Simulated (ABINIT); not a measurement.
## BeTe (F-43m): a self-consistent loop beyond G0W0, cycle by cycle

Aim: iterate the self-energy on BeTe (F-43m) and follow the gap from cycle to cycle.

Program: ABINIT 10.8.3. Level of theory: PBE and many-body steps on it, plane waves. Results are calculated unless marked as measured.

**Experimental background.**

- Gap 2.8 eV: absolute (indirect, Gamma to X) gap, second literature value; film (quoted from earlier experiment) (quoted in “The band structure of BeTe - a combined experimental and theoretical study”, 1997, arxiv:cond-mat/9712266).

- Gap 2.7 eV: absolute (indirect, Gamma to X) gap; bulk crystal (quoted from earlier experiment) (quoted in “The band structure of BeTe - a combined experimental and theoretical study”, 1997, arxiv:cond-mat/9712266).

This is a report of a sequence of runs, with most program output left out.

## (1) The structure

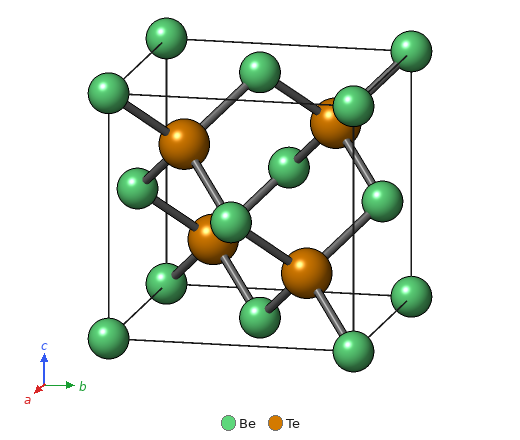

The cell as given, slightly off an axis (beryllium green, tellurium orange). This picture shows the conventional cell, with its axes. Bonds to atoms that aren't drawn are left out. Some periodic images of atoms are drawn too.

Structure file:

```cif
data_structure
_symmetry_space_group_name_H-M 'F-43m'
_symmetry_Int_Tables_number 216
_cell_length_a 5.6629
_cell_length_b 5.6629
_cell_length_c 5.6629
_cell_angle_alpha 90.000
_cell_angle_beta 90.000
_cell_angle_gamma 90.000
_cell_volume 181.60
loop_
_atom_site_label
_atom_site_type_symbol
_atom_site_symmetry_multiplicity
_atom_site_Wyckoff_symbol
_atom_site_fract_x
_atom_site_fract_y
_atom_site_fract_z
_atom_site_occupancy
Be1 Be 4 a 0.00000 0.00000 0.00000 1
Te1 Te 4 c 0.25000 0.25000 0.25000 1
```

The cell and positions are those that the Materials Project relaxed with its own functionals (PBE, PBE+U or r2SCAN), kept fixed. Spin-orbit coupling is left out unless a step names it.

## (2) Empty states on the mesh, 4×4×4 mesh, 136 bands

This step: ABINIT 10.8.3; DFT, PBE, plane waves, norm-conserving pseudopotentials.

The sums over transitions need many empty states on a uniform mesh; this step solves for them.

Contents of run.abi:

```
acell 3*1.0 Angstrom
rprim 
  -0.000000000000 2.831458787600 2.831458787600
  2.831458787600 0.000000000000 2.831458787600
  2.831458787600 2.831458787600 0.000000000000
ntypat 2
znucl 4 52
natom 2
typat 1 2
xred 
  0.000000000000 0.000000000000 0.000000000000
  0.750000000000 0.750000000000 0.750000000000
pp_dirpath "pseudos"
pseudos "Be.upf, Te.upf"
ecut 38
ngkpt 4 4 4
nshiftk 1
shiftk 0 0 0
kptopt 1
chksymbreak 0
irdden 1
istwfk *1
nband 136
prtvol 0
optdriver 6
gwr_task "HDIAGO"
paral_kgb 0
occopt 1
indata_prefix "in"
outdata_prefix "out"
tmpdata_prefix "tmp"
```

On the command line:

```
$ OMP_NUM_THREADS=1 mpirun -n 8 abinit run.abi > log
```

The job ended after 29 s (8 MPI ranks of Arm Neoverse V2, shared host; peak memory 5.5 GiB; 3.8 min of CPU time).

This step gave:

| Property | Result |
| --- | --- |
| gap | 2.028 eV |
| k of the valence top | 0, 0, 0 |
| k of the conduction bottom | 0.5, 0.5, 0 |
| least direct gap | 3.658 eV |
| k points computed | 8 |
| lowest point of the top converged band, above the valence top | 97.8403 eV |

On this mesh the gap is 2.028 eV.

The density comes from a self-consistent run that is not shown.

## (3) Screening, 4×4×4 mesh, 128 bands, screening to 163.3 eV

The RPA dielectric matrix is built and inverted for each q.

This step: RPA screening on PBE, plane waves, norm-conserving pseudopotentials.

Changes to run.abi since step 2:

```diff
@@ -20,10 +20,11 @@
 chksymbreak 0
-irdden 1
 istwfk *1
-nband 136
-prtvol 0
-optdriver 6
-gwr_task "HDIAGO"
-paral_kgb 0
 occopt 1
+irdwfk 1
+optdriver 3
+nband 128
+ecuteps 6
+inclvkb 2
+awtr 1
+symchi 1
 indata_prefix "in"
```

The job ended after 12 s (8 MPI ranks; peak memory 1.4 GiB; 99 s of CPU time).

This step gave:

```
ε∞ with local fields, on this mesh, along the program's q direction : 8.981
the same without local fields                                       : 10.26
plasma frequency                                                    : 24.65 eV
plane waves in the screening matrix                                 : 181
```

Local fields lower ε∞ by 12 %. On a Γ-centred mesh this coarse the value itself is usually too large, while a short band sum pulls it down.

## (4) G0W0

The self-energy is evaluated for the states that the input lists, and the levels follow from it, in one-shot runs by the linearised quasiparticle equation.

This step: G0W0 on PBE, plane waves, norm-conserving pseudopotentials.

Changes to run.abi since step 3:

```diff
@@ -23,8 +23,17 @@
 irdwfk 1
-optdriver 3
+optdriver 4
 nband 128
+gwcalctyp 0
+ecutsigx 38
+symsigma 1
+nkptgw 2
+kptgw 
+  0.0000000000 0.0000000000 0.0000000000
+  0.5000000000 0.5000000000 0.0000000000
+bdgw 
+  8 13
+  9 12
 ecuteps 6
-inclvkb 2
-awtr 1
-symchi 1
+irdscr 1
+ppmodel 1
 indata_prefix "in"
```

The job ended after 4.6 s (8 MPI ranks; peak memory 1.2 GiB; 36 s of CPU time).

Numbers from this step:

```yaml
g0w0_gap_on_the_points_computed: 3.362 eV
starting_gap_on_the_mesh: 2.028 eV
k_of_the_valence_top: 0, 0, 0
k_of_the_conduction_bottom: 0.5, 0.5, 0
z_at_the_valence_top: 0.801
z_at_the_conduction_bottom: 0.814
least_direct_g0w0_gap_on_the_computed_points: 5.269 eV
```

The gap on the mesh goes from 2.03 eV to 3.36 eV, a correction of +1.33 eV.

## (5) evGW0, cycle 1

This step: evGW0 on PBE, plane waves, norm-conserving pseudopotentials.

Changes to run.abi since step 4:

```diff
@@ -25,12 +25,24 @@
 nband 128
-gwcalctyp 0
+gwcalctyp 10
 ecutsigx 38
 symsigma 1
-nkptgw 2
+nkptgw 8
 kptgw 
   0.0000000000 0.0000000000 0.0000000000
+  0.2500000000 0.0000000000 0.0000000000
+  0.5000000000 0.0000000000 0.0000000000
+  0.2500000000 0.2500000000 0.0000000000
+  0.5000000000 0.2500000000 0.0000000000
+  -0.2500000000 0.2500000000 0.0000000000
   0.5000000000 0.5000000000 0.0000000000
+  -0.2500000000 0.5000000000 0.2500000000
 bdgw 
-  8 13
-  9 12
+  1 14
+  1 14
+  1 14
+  1 14
+  1 14
+  1 14
+  1 14
+  1 14
 ecuteps 6
```

Wall time 57 s (8 MPI ranks); peak memory 2.5 GiB; 7.6 min of CPU time.

Numbers from this step:

- quasiparticle gap on the mesh: 3.691 eV
- gap of the density functional on the mesh: 2.028 eV
- k of the valence top: 0, 0, 0
- k of the conduction bottom: 0.5, 0.5, 0
- Z at the valence top: 0.801
- Z at the conduction bottom: 0.814
- least direct quasiparticle gap on the computed points: 5.498 eV

Against G0W0 in ABINIT (4×4×4 mesh, 128 bands, screening to 163.3 eV, Godby-Needs plasmon pole), the gap moves by +0.329 eV. This first cycle still uses the starting levels; it takes the full correction, at all points of the mesh, and its linearised value is 3.362 eV.

## (6) evGW0, cycle 2

The corrected levels of the last cycle go back in.

Changes to run.abi since step 5:

```diff
@@ -50,2 +50,3 @@
 ppmodel 1
+irdqps 1
 indata_prefix "in"
```

It took 58 s on 8 MPI ranks; peak memory 2.5 GiB; 7.8 min of CPU time.

This step gave:

| Property | Result |
| --- | --- |
| quasiparticle gap on the mesh | 3.524 eV |
| gap of the density functional on the mesh | 2.028 eV |
| k of the valence top | 0, 0, 0 |
| k of the conduction bottom | 0.5, 0.5, 0 |
| least direct quasiparticle gap on the computed points | 5.317 eV |

Against the cycle before, the gap moves by −0.167 eV.

## (7) evGW0, cycle 3

run.abi is that of step 6.

Wall time 57 s (8 MPI ranks); peak memory 2.5 GiB.

This step gave:

| Item | Value |
| --- | --- |
| quasiparticle gap on the mesh | 3.541 eV |
| gap of the density functional on the mesh | 2.028 eV |
| k of the valence top | 0, 0, 0 |
| k of the conduction bottom | 0.5, 0.5, 0 |
| least direct quasiparticle gap on the computed points | 5.336 eV |

Against the cycle before, the gap moves by +0.017 eV.

## (8) evGW0, cycle 4

run.abi is that of step 7.

Elapsed: 57 s, on 8 MPI ranks; peak memory 2.5 GiB; 7.6 min of CPU time.

Numbers from this step:

- quasiparticle gap on the mesh: 3.538 eV
- gap of the density functional on the mesh: 2.028 eV
- k of the valence top: 0, 0, 0
- k of the conduction bottom: 0.5, 0.5, 0
- least direct quasiparticle gap on the computed points: 5.333 eV

Against the cycle before, the gap moves by −0.003 eV.

## (9) Screening, 4×4×4 mesh, 128 bands, screening to 163.3 eV

This step: RPA screening on PBE, plane waves, norm-conserving pseudopotentials.

Contents of run.abi:

```
acell 3*1.0 Angstrom
rprim 
  -0.000000000000 2.831458787600 2.831458787600
  2.831458787600 0.000000000000 2.831458787600
  2.831458787600 2.831458787600 0.000000000000
ntypat 2
znucl 4 52
natom 2
typat 1 2
xred 
  0.000000000000 0.000000000000 0.000000000000
  0.750000000000 0.750000000000 0.750000000000
pp_dirpath "pseudos"
pseudos "Be.upf, Te.upf"
ecut 38
ngkpt 4 4 4
nshiftk 1
shiftk 0 0 0
kptopt 1
chksymbreak 0
istwfk *1
occopt 1
irdwfk 1
optdriver 3
nband 128
ecuteps 6
inclvkb 2
awtr 1
symchi 1
gwcalctyp 10
mbpt_sciss 1.612 eV
nqptdm 1
qptdm 
  0 0 0
indata_prefix "in"
outdata_prefix "out"
tmpdata_prefix "tmp"
```

It took 3.2 s on 8 MPI ranks; peak memory 1.4 GiB; 25 s of CPU time.

Numbers from this step:

```yaml
eps_infinity_with_local_fields_on_this_mesh_along_the_program_s_q_direction: 7.117
the_same_without_local_fields: 7.962
plasma_frequency: 24.65 eV
plane_waves_in_the_screening_matrix: 181
```

This screening uses the functional's bands under a rigid shift, the mean opening of the cycle before.

## (10) Screening, 4×4×4 mesh, 128 bands, screening to 163.3 eV

This step: RPA screening on PBE from quasiparticle energies, plane waves, norm-conserving pseudopotentials.

Changes to run.abi since step 9:

```diff
@@ -29,7 +29,13 @@
 symchi 1
+irdqps 1
 gwcalctyp 10
-mbpt_sciss 1.612 eV
-nqptdm 1
+nqptdm 7
 qptdm 
-  0 0 0
+  0.2500000000 0.0000000000 0.0000000000
+  0.5000000000 0.0000000000 0.0000000000
+  0.2500000000 0.2500000000 0.0000000000
+  0.5000000000 0.2500000000 0.0000000000
+  -0.2500000000 0.2500000000 0.0000000000
+  0.5000000000 0.5000000000 0.0000000000
+  -0.2500000000 0.5000000000 0.2500000000
 indata_prefix "in"
```

Contents of mrgscr.stdin:

```
2
merged
q0_SCR
out_SCR
1
```

On the command line:

```
$ OMP_NUM_THREADS=1 mpirun -n 8 abinit run.abi > log; mrgscr < mrgscr.stdin
```

Run time: 11 s. Hardware: 8 MPI ranks; peak memory 1.3 GiB.

Numbers from this step:

- plasma frequency: 24.65 eV
- plane waves in the screening matrix: 181

This screening reads the quasiparticle levels of the cycle before.

## (11) evGW, cycle 1

This step: evGW on PBE, plane waves, norm-conserving pseudopotentials.

Changes to run.abi since step 10:

```diff
@@ -23,12 +23,10 @@
 irdwfk 1
-optdriver 3
+optdriver 4
 nband 128
-ecuteps 6
-inclvkb 2
-awtr 1
-symchi 1
-irdqps 1
 gwcalctyp 10
-nqptdm 7
-qptdm 
+ecutsigx 38
+symsigma 1
+nkptgw 8
+kptgw 
+  0.0000000000 0.0000000000 0.0000000000
   0.2500000000 0.0000000000 0.0000000000
@@ -40,2 +38,15 @@
   -0.2500000000 0.5000000000 0.2500000000
+bdgw 
+  1 14
+  1 14
+  1 14
+  1 14
+  1 14
+  1 14
+  1 14
+  1 14
+ecuteps 6
+irdscr 1
+ppmodel 1
+irdqps 1
 indata_prefix "in"
```

On the command line:

```
$ OMP_NUM_THREADS=1 mpirun -n 8 abinit run.abi > log
```

Elapsed: 59 s, on 8 MPI ranks; peak memory 2.5 GiB.

Numbers from this step:

* quasiparticle gap on the mesh: 3.762 eV
* gap of the density functional on the mesh: 2.028 eV
* k of the valence top: 0, 0, 0
* k of the conduction bottom: 0.5, 0.5, 0
* least direct quasiparticle gap on the computed points: 5.573 eV

Against G0W0 in ABINIT (4×4×4 mesh, 128 bands, screening to 163.3 eV, Godby-Needs plasmon pole), the gap moves by +0.400 eV.

## (12) Screening, 4×4×4 mesh, 128 bands, screening to 163.3 eV

This step: RPA screening on PBE, plane waves, norm-conserving pseudopotentials.

Contents of run.abi:

```
acell 3*1.0 Angstrom
rprim 
  -0.000000000000 2.831458787600 2.831458787600
  2.831458787600 0.000000000000 2.831458787600
  2.831458787600 2.831458787600 0.000000000000
ntypat 2
znucl 4 52
natom 2
typat 1 2
xred 
  0.000000000000 0.000000000000 0.000000000000
  0.750000000000 0.750000000000 0.750000000000
pp_dirpath "pseudos"
pseudos "Be.upf, Te.upf"
ecut 38
ngkpt 4 4 4
nshiftk 1
shiftk 0 0 0
kptopt 1
chksymbreak 0
istwfk *1
occopt 1
irdwfk 1
optdriver 3
nband 128
ecuteps 6
inclvkb 2
awtr 1
symchi 1
gwcalctyp 10
mbpt_sciss 1.871 eV
nqptdm 1
qptdm 
  0 0 0
indata_prefix "in"
outdata_prefix "out"
tmpdata_prefix "tmp"
```

Elapsed: 3.2 s, on 8 MPI ranks; peak memory 1.4 GiB.

Numbers from this step:

| Property | Result |
| --- | --- |
| ε∞ with local fields, on this mesh, along the program's q direction | 6.900 |
| the same without local fields | 7.699 |
| plasma frequency | 24.65 eV |
| plane waves in the screening matrix | 181 |

This screening uses the functional's bands under a rigid shift, the mean opening of the cycle before.

## (13) Screening, 4×4×4 mesh, 128 bands, screening to 163.3 eV

This step: RPA screening on PBE from quasiparticle energies, plane waves, norm-conserving pseudopotentials.

Changes to run.abi since step 12:

```diff
@@ -29,7 +29,13 @@
 symchi 1
+irdqps 1
 gwcalctyp 10
-mbpt_sciss 1.871 eV
-nqptdm 1
+nqptdm 7
 qptdm 
-  0 0 0
+  0.2500000000 0.0000000000 0.0000000000
+  0.5000000000 0.0000000000 0.0000000000
+  0.2500000000 0.2500000000 0.0000000000
+  0.5000000000 0.2500000000 0.0000000000
+  -0.2500000000 0.2500000000 0.0000000000
+  0.5000000000 0.5000000000 0.0000000000
+  -0.2500000000 0.5000000000 0.2500000000
 indata_prefix "in"
```

mrgscr.stdin is that of step 10.

On the command line:

```
$ OMP_NUM_THREADS=1 mpirun -n 8 abinit run.abi > log; mrgscr < mrgscr.stdin
```

The job ended after 11 s (8 MPI ranks; peak memory 1.3 GiB; 88 s of CPU time).

This step gave:

* plasma frequency: 24.65 eV
* plane waves in the screening matrix: 181

This screening reads the quasiparticle levels of the cycle before.

## (14) evGW, cycle 2

This step: evGW on PBE, plane waves, norm-conserving pseudopotentials.

Changes to run.abi since step 13:

```diff
@@ -23,12 +23,10 @@
 irdwfk 1
-optdriver 3
+optdriver 4
 nband 128
-ecuteps 6
-inclvkb 2
-awtr 1
-symchi 1
-irdqps 1
 gwcalctyp 10
-nqptdm 7
-qptdm 
+ecutsigx 38
+symsigma 1
+nkptgw 8
+kptgw 
+  0.0000000000 0.0000000000 0.0000000000
   0.2500000000 0.0000000000 0.0000000000
@@ -40,2 +38,15 @@
   -0.2500000000 0.5000000000 0.2500000000
+bdgw 
+  1 14
+  1 14
+  1 14
+  1 14
+  1 14
+  1 14
+  1 14
+  1 14
+ecuteps 6
+irdscr 1
+ppmodel 1
+irdqps 1
 indata_prefix "in"
```

On the command line:

```
$ OMP_NUM_THREADS=1 mpirun -n 8 abinit run.abi > log
```

It took 57 s on 8 MPI ranks; peak memory 2.5 GiB.

This step gave:

| Property | Result |
| --- | --- |
| quasiparticle gap on the mesh | 3.786 eV |
| gap of the density functional on the mesh | 2.028 eV |
| k of the valence top | 0, 0, 0 |
| k of the conduction bottom | 0.5, 0.5, 0 |
| least direct quasiparticle gap on the computed points | 5.594 eV |

Against the cycle before, the gap moves by +0.024 eV.

[end of part 1 of 2]

[Paths, hosts, dates, memory and timing lines, banners, echoed tables and standing remarks are left out of the program output.]

[Logs are printed without paths, hosts, clocks, repeated set-up lines and the standing remarks that a program may print on its own settings, such as how far it seeks lower states.]

[Runs of the session that timed out or met a known fault of the program may be left out.]

[Hosts, paths, dates, database ids (printed as entryN), source tags and the programs' standing remarks are cut or masked in the printed files.]

[G0W0 gaps are taken among the corrected bands and points alone; a level outside them can change the order at an edge.]

[Where the unnamed code stands beside ABINIT at settings called matched, ABINIT's density can come from a denser mesh and the files from another edition; pairs whose starting gaps differed by over 0.03 eV were left out, so agreement reads better than it is.]
